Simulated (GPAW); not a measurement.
# SnO: electron bands

SnO, orthorhombic, space group Pmn2₁ (No. 31); a = 3.355 Å, b = 5.674 Å and c = 4.222 Å. These bands were computed with LDA in GPAW (a plane-wave cutoff of 600 eV). Dots are the computed points. Zero is the top of the valence band.

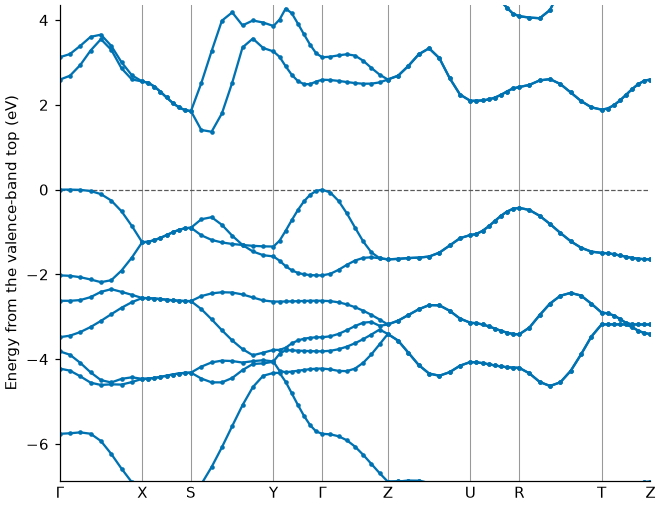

On the lines shown, the highest filled state is at Γ, the lowest empty one between S and Y (about 25 % of the way from S). The gap between them is 1.37 eV and indirect; the smallest vertical gap is 2.02 eV, between S and Y (about 25 % of the way from S). The uppermost set of filled bands, two in number, spans 2.2 eV on these lines. LDA as a rule gives too small a gap, so the measured one is probably larger. The run leaves out spin–orbit coupling, which for Sn splits and shifts bands noticeably. The structure is taken as given: this run doesn't tell whether it is the form that the compound takes at room conditions.

Measured cost of this study's runs, whether or not they are used above (GPAW, LDA, SnO, 4 atoms, cutoff 600 eV), all on 4 MPI ranks of Arm Neoverse V2, shared host:

| run | k-mesh | wall time |
| --- | --- | --- |
| SCF | 8×4×6 | 21 s |
| bands | – | 20 s |

Each time is that of one step. Some steps read the files of earlier runs, which need not all be listed here.
